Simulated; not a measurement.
# Charge state 0 of V_F in RaF2 (Fm-3m), part 2 of 2

How does the lattice of RaF2 (Fm-3m) respond to V_F at charge 0, and which states lie at the filling edge? The model is a cell of 48 host atoms with 1 F taken out.

Plane-wave PAW DFT, PBEsol; relaxation and single points of a defect supercell.

So far: The structure; Relaxing the atoms, PBEsol.

## Step 3: Single point

Level of this step: plane-wave PAW DFT, PBEsol; single point of a neutral defect supercell on the structure relaxed with PBEsol.

The relaxed structure is kept and the sampling changed to a 2×2×2 shifted mesh. This run also reports how far each state near the gap is spread, and the spin density at the nuclei.

The sampling is now a 2×2×2 shifted mesh.

Input file q0_M1.point/input.yaml:

```yaml
crystal:
  checkpoint: "../q0_M1.relax.run"
  host: checkpoint
basis:
  ecutwfc: 420
  xc_grid: 2
hamiltonian:
  xc: pbesol
kpoints:
  mp_grid: { grid: [2, 2, 2], shift: [0.5, 0.5, 0.5] }
magnetization:
  spin_polarized: true
  initial_magnetization: 1
  spin_locking: { lock_magnetization: hard }
scf:
  occupations: { method: fermi_dirac, width: 0.01 }
  max_iter: 60
output:
  forces: true
  eigenvalues: true
  charged_corrections:
    epsilon: 2.45
    static_epsilon: 8.44
    defect_position: [0.5, 0.75, 0.5]
  eigenstates: { localisation: true }
  populations: true
  efg: {}
checkpoint:
  read: "../q0_M1.relax.run"
  write: "../q0_M1.point.run"
  compress: false
  write_wavefunctions: false
  write_every: 100000
```

Launch:

```
$ dft run input.yaml --threads 4 --pin off --max-ram 7536MiB --backend cpu --events-out ev --progress --plain --runs-dir out
```

Numbers of over 12 decimals in the logs are rounded to 6 here.

Log:

```text
[...]
crystal.checkpoint: the structure is that of <dir>, a `relax` run, at its step 4: its result, under pbesol at a charge of 0 e; 47 atoms read, 0 with a starting moment; crystal.structure_sha256 for this input is
Ra: output.efg is read without spin–orbit coupling, which moves field gradients at and beside such atoms by some per cent and up to a factor of two; PAW files take it under magnetization.noncollinear and magnetization.spin_orbit
[...]
Crystal: 47 atoms, lattice volume = 1014.814 Å³
Basis set: ecut = 420 eV, 19861 PW (Γ), exchange–correlation on 180×180×180 points (8 copies of the dense FFT grid, shifted against one another)
Bands: 323, of which v1, the nominal top of the filled ones, is band 269 counted from 1 (268 counted from 0)
Symmetry: 1 space group operations
[...]
k-points: 4 of 8 (time reversal used)
[...]
Stability of the state it starts from, as read at its close in the collinear treatment: not read negative (Ritz values of 1 − χ₀K, real part plus size of imaginary part, from 1.1 to 1.3, by its mixing steps under no symmetry); [...]
Starting moments: Σ|m| = 1 μB on 47 of 47 sites; this step starts from the density that it was given
[...]
iter 1 solved again at ethr=1.30e-5 eV; its pass at ethr=3.10e-3 eV (dr2=6.99e-2 eV) is discarded
[...]
SCF iter   9: F=-267868.644988 eV  HF=-267868.644988 eV  |F-HF|=2.11e-8  |Δ(HF+E_count)|=   1.17e-7  Δρ=4.68e-7 (↑4.68e-7 ↓4.05e-7)  dr2=1.27e-8  dr2_m=2.46e-10  M=1.000 μB ∫|m|=1.019 μB  ethr=1.86e-11  ⟨swp⟩=12.9  Hψ=12176  notcnv=0
SCF 1 converged in 9 iterations: F = -267868.644988 eV  dr2 = 1.27e-8
[...]
SCF converged after 9 iterations
[...]
Magnetization: 1.0000 μB (269.0000 up, 268.0000 down)
Absolute magnetization: 1.0196 μB (∫|ρ↑−ρ↓|, with the PAW one-centre terms)
[...]
Per-site moments (μB) at R_I (Å): [(0.000757572, 1.127912), (0.000757239, 1.127505), (0.000756736, 1.127787), [... 44 left out ...]
Free energy (F): -267868.644988 eV
[...]
Internal energy: -267868.644988 eV  (E = F + TS)
E sigma→0 (E₀):  -267868.644988 eV
Fermi energy:    10.721929 (↑ 10.987705, ↓ 7.893807) eV
[...]
--- Forces (eV/Å), atoms counted from 1 ---
  atom   1  Ra    -0.00423300    -0.03658153    -0.00497013
  atom   2  Ra    -0.00505319    -0.00330795    -0.03583206
  [... 4 atoms left out ...]
  atom   7  Ra     0.09922471     0.09896764     0.09919782
  [... 1 atom left out ...]
  atom   9  Ra    -0.09841247     0.09751243    -0.09901858
  [... 2 atoms left out ...]
  atom  12  Ra    -0.09992284    -0.09964674     0.09875176
  [... 3 atoms left out ...]
  atom  16  Ra     0.09743570    -0.09972443    -0.09905560
  [... 21 atoms left out ...]
  atom  38  F      0.00025156     0.00000458    -0.09725533
  atom  39  F      0.00040888    -0.10001852    -0.00114172
  atom  40  F      0.09860729     0.00111619    -0.00055006
  [... 1 atom left out ...]
  atom  42  F     -0.09925775     0.00068640     0.00076660
  [... 1 atom left out ...]
  atom  44  F      0.00187619     0.00012417     0.09920468
  [... 2 atoms left out ...]
  atom  47  F      0.00046069     0.09926231     0.00075894
  max |Σ_I F_I| component: 1.19e-6 eV/Å
--- PAW observables at the nuclei: V_zz in 10²¹ V/m², potentials from the cell's mean, atoms counted from 1 ---
  [... 12 lines on atoms farther from the defect left out ...]
  atom   7  Ra V_zz =   +12.084427   η = 0.0027   by run symmetry: allowed
            electrostatic potential = -19838.797308 V   contact ρ = 34012428.461653 e/Å³   contact ρ_s (e/Å³): all electrons +16.173500, valence +16.058528
  [... 2 lines on atoms farther from the defect left out ...]
  atom   9  Ra V_zz =   +12.150166   η = 0.0049   by run symmetry: allowed
[...]
atom  12  Ra V_zz =   +12.094456   η = 0.0033   by run symmetry: allowed
[...]
atom  16  Ra V_zz =   +12.120253   η = 0.0067   by run symmetry: allowed
[...]
atom  38  F  V_zz =    -0.081734   η = 0.6815   by run symmetry: allowed
[...]
atom  39  F  V_zz =    -0.076500   η = 0.7802   by run symmetry: allowed
[...]
atom  40  F  V_zz =    -0.079870   η = 0.6930   by run symmetry: allowed
[...]
atom  42  F  V_zz =    -0.077845   η = 0.7290   by run symmetry: allowed
[...]
atom  44  F  V_zz =    -0.076128   η = 0.7594   by run symmetry: allowed
[...]
atom  47  F  V_zz =    -0.079232   η = 0.7212   by run symmetry: allowed
[...]
--- Band table (eV; the first three rows and the last of 8) ---
[...]
[... further k-points left out ...]
--- Löwdin populations: 47 sites ---
  site symbol       q [e]    m [muB]
     0     Ra     18.2191     0.0055
     1     Ra     18.2191     0.0055
  [... 4 atoms left out ...]
     6     Ra     18.3365     0.1428
  [... 1 atom left out ...]
     8     Ra     18.3366     0.1429
  [... 2 atoms left out ...]
    11     Ra     18.3367     0.1430
  [... 3 atoms left out ...]
    15     Ra     18.3365     0.1428
  [... 21 atoms left out ...]
    37      F      7.7856     0.0048
    38      F      7.7856     0.0048
    39      F      7.7856     0.0048
  [... 1 atom left out ...]
    41      F      7.7856     0.0048
  [... 1 atom left out ...]
    43      F      7.7856     0.0048
  [... 2 atoms left out ...]
    46      F      7.7856     0.0048
  spilling = 0.006939 (of n_electrons = 537.000000)
```

It took 4.5 min on 4 threads of Arm Neoverse V1, shared host; peak memory 5.2 GiB; 18 min of CPU time.

Under PBEsol at a 2×2×2 shifted mesh the largest force component on this structure is 0.10 eV/Å, so it isn't at rest in these settings.

States next to the filling edge at the first k-point, on the run's own zero (eigenstates.tsv). The participation number counts the atoms that a state is spread over, of 47; bands count from 0.

| spin | band | energy (eV) | occupation | participation | largest share on | share |
| --- | --- | --- | --- | --- | --- | --- |
| down | 262 | 4.667 | 1.00 | 22.6 | F17 | 0.08 |
| down | 263 | 4.668 | 1.00 | 22.7 | F38 | 0.09 |
| down | 264 | 4.668 | 1.00 | 21.9 | F27 | 0.08 |
| down | 265 | 4.705 | 1.00 | 15.1 | F38 | 0.17 |
| down | 266 | 4.705 | 1.00 | 15.8 | F40 | 0.15 |
| down | 267 | 4.705 | 1.00 | 14.7 | F44 | 0.14 |
| down | 268 | 11.369 | 0.00 | 16.1 | Ra12 | 0.10 |
| down | 269 | 12.050 | 0.00 | 36.6 | F45 | 0.05 |
| down | 270 | 12.050 | 0.00 | 36.0 | F36 | 0.06 |
| down | 271 | 12.050 | 0.00 | 36.7 | F31 | 0.05 |
| down | 272 | 12.377 | 0.00 | 31.1 | Ra12 | 0.07 |
| up | 263 | 4.665 | 1.00 | 25.3 | F47 | 0.10 |
| up | 264 | 4.665 | 1.00 | 23.3 | F38 | 0.10 |
| up | 265 | 4.701 | 1.00 | 15.3 | F38 | 0.16 |
| up | 266 | 4.701 | 1.00 | 16.1 | F40 | 0.15 |
| up | 267 | 4.702 | 1.00 | 15.0 | F44 | 0.14 |
| up | 268 | 10.420 | 1.00 | 11.4 | Ra12 | 0.13 |
| up | 269 | 11.924 | 0.00 | 30.4 | F44 | 0.06 |
| up | 270 | 11.925 | 0.00 | 30.5 | F38 | 0.06 |
| up | 271 | 11.926 | 0.00 | 29.8 | F43 | 0.06 |
| up | 272 | 12.224 | 0.00 | 36.2 | Ra12 | 0.05 |
| up | 273 | 12.224 | 0.00 | 36.2 | Ra12 | 0.05 |

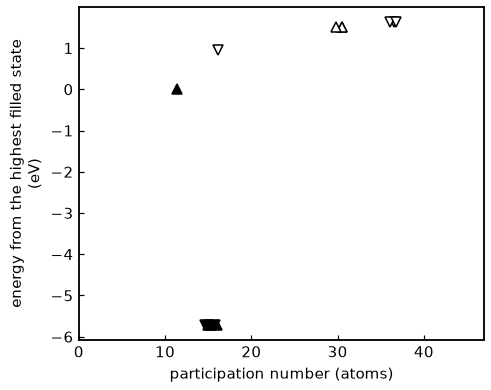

States next to the filling edge at the first k-point: energy against spread. Filled marks are occupied, open marks empty; triangles up and down are the spins.

Under PBEsol at the first k-point of a 2×2×2 shifted mesh, the highest filled state is spin up, spread over 11 of 47 atoms, and the lowest empty one, 0.95 eV above it, is spin down, spread over 16 of 47 atoms.

Valence electrons by atom (Löwdin), nearest atoms first, with the excess over far atoms of the same element, which can also hold differences between inequivalent host sites (the log counts sites from 0):

| atom | distance from the centre (Å) | electrons | excess |
| --- | --- | --- | --- |
| Ra9 | 2.82 | 18.337 | 0.118 |
| Ra16 | 2.82 | 18.336 | 0.117 |
| Ra7 | 2.82 | 18.336 | 0.117 |
| Ra12 | 2.82 | 18.337 | 0.118 |
| F39 | 3.12 | 7.786 | 0.003 |
| F44 | 3.12 | 7.786 | 0.003 |
| F42 | 3.12 | 7.786 | 0.003 |
| F40 | 3.12 | 7.786 | 0.003 |

The atoms' spheres hold 0.14 of the 1 μB, none over 0.02 μB.

Contact couplings A = (2/3) μ0 ge μB gN μN ρs / (2S h), for each element's most abundant magnetic isotope:

| atom | isotope | distance from the centre (Å) | contact spin density (e/Å³) | A (MHz) |
| --- | --- | --- | --- | --- |
| F47 | 19F | 3.13 | 0.149 | 92.8 |
| F40 | 19F | 3.12 | 0.149 | 92.8 |
| F42 | 19F | 3.12 | 0.149 | 92.8 |
| F39 | 19F | 3.12 | 0.149 | 92.7 |
| F44 | 19F | 3.12 | 0.149 | 92.7 |
| F38 | 19F | 3.13 | 0.149 | 92.7 |
| F43 | 19F | 5.45 | 0.149 | 92.7 |
| F33 | 19F | 5.46 | 0.149 | 92.6 |
| F41 | 19F | 5.46 | 0.149 | 92.6 |
| F35 | 19F | 5.46 | 0.148 | 92.6 |

From the caveats of place-levels on the PBEsol run of this state at a 2×2×2 shifted mesh, each cut to its opening words:

- charge 0 (1 μB): its alignment with the host at atomic sites is doubtful: the mean over the far sites moves by -0.0874 eV from their farther parts to their nearer, more than [...]

## Step 4: Summary of results

```yaml
charge: 0
total_moment: 1.00 μB, locked in the input
energy_gained_in_the_first_finished_relaxation_of_this_state_as_set_up: 0.33 eV, from the randomly displaced start
largest_displacement_from_the_ideal_sites: 0.08 Å
atoms_nearest_to_the_centre: Ra 2.82, Ra 2.82, Ra 2.82, Ra 2.82, F 3.12, F 3.12, F 3.12, F 3.12, F 3.13, F 3.13 Å
highest_filled_state_at_the_first_k_point: spin up, spread over 11 of 47 atoms
lowest_empty_state_at_the_first_k_point: 0.95 eV above it, spin down, spread over 16 of 47 atoms
largest_contact_hyperfine_coupling: 93 MHz (19F, F47)
```

At charge 0 the cell relaxes by 0.33 eV from its start (a figure that depends in part on that start) in its first finished relaxation; after the last one (PBEsol) atoms stand up to 0.08 Å from the ideal sites; at the first k-point the highest filled state is spread over 11 of 47 atoms and the lowest empty one lies 0.95 eV above it. place-levels (PBEsol) holds charge 0 at 1 μB, and puts (+1/0) at 5.42 eV and (0/−1) at 6.13 eV (with band filling) above the valence top, with a gap of 6.00 eV. The energy fell by 0.332 eV from the randomly displaced start; against the sites as typed, Ra16 ends farthest off, by 0.08 Å, once the mean shift is taken out. Limits: PBEsol makes the gap too small and tends to spread out bound carriers; spin–orbit coupling, which can matter with heavy atoms, is left out; force components of up to 0.10 eV/Å remain in a run at the final settings.

[Logs are printed without paths, hosts, clocks, repeated set-up lines and the standing remarks that a program may print on its own settings, such as how far it seeks lower states.]

[Hosts, paths, dates, database ids (printed as entryN), source tags and the programs' standing remarks are cut or masked in the printed files.]

[A defect's name tells the site on which it was built; relaxed atoms can leave that site.]

[For some hosts the program warned that the k-mesh of the response run may be too coarse for force constants and the static dielectric constant; such warnings are not shown here.]
